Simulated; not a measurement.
# Locating the muon in PbF2

The database entry behind the starting cell differs from later determinations by our own check (0.1 to 0.3 % short, probably kX units), so it need not match the best structure at ambient conditions.

Positive muons stop in PbF2. The zero-field polarisation below is simulated for a site relaxed by PBE, from the dipoles of the nearest spin-1/2 nuclei alone.

Zero field, powder, muon with the nuclei of the cluster table alone, static positions. Muon polarisation, P(t) against time:

```tsv
time (μs)	muon polarisation, P(t)
0	1.000
2	0.696
4	0.287
6	0.183
8	0.221
10	0.502
12	0.815
14	0.682
```

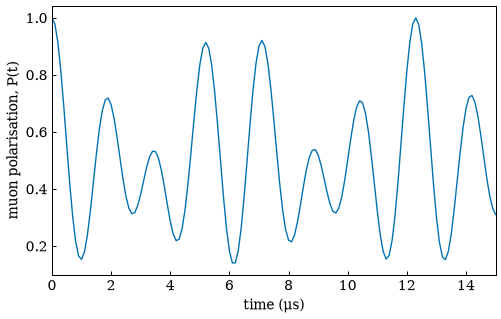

Muon polarisation, P(t) against time.

**Question.** Which nuclei are coupled to the muon, and how far away are they?

The cluster is ¹⁹F at 1.14 Å and ¹⁹F at 1.15 Å. The muon's nearest atoms: F 1.14 Å, F 1.15 Å, Pb 2.38 Å, Pb 2.38 Å. Other geometries may fit nearly as well.

Wall times in the study that this comes from, which may hold more runs than are used here (relaxation of atoms and fields at the nuclei, HPb4F8, 13 atoms, k-mesh 2×2×2, cutoff 420 eV), all on 2 threads of Arm Neoverse V2, shared host:

| level | charge | runs | wall time |
| --- | --- | --- | --- |
| PBE | +1 | 2 | 16 to 56 s each |
| PBE, spin-polarised | 0 | 2 | 38 to 43 s each |

[Logs are printed without paths, hosts, clocks, repeated set-up lines and the standing remarks that a program may print on its own settings, such as how far it seeks lower states.]

[Hosts, paths, dates, database ids (printed as entryN), source tags and the programs' standing remarks are cut or masked in the printed files.]
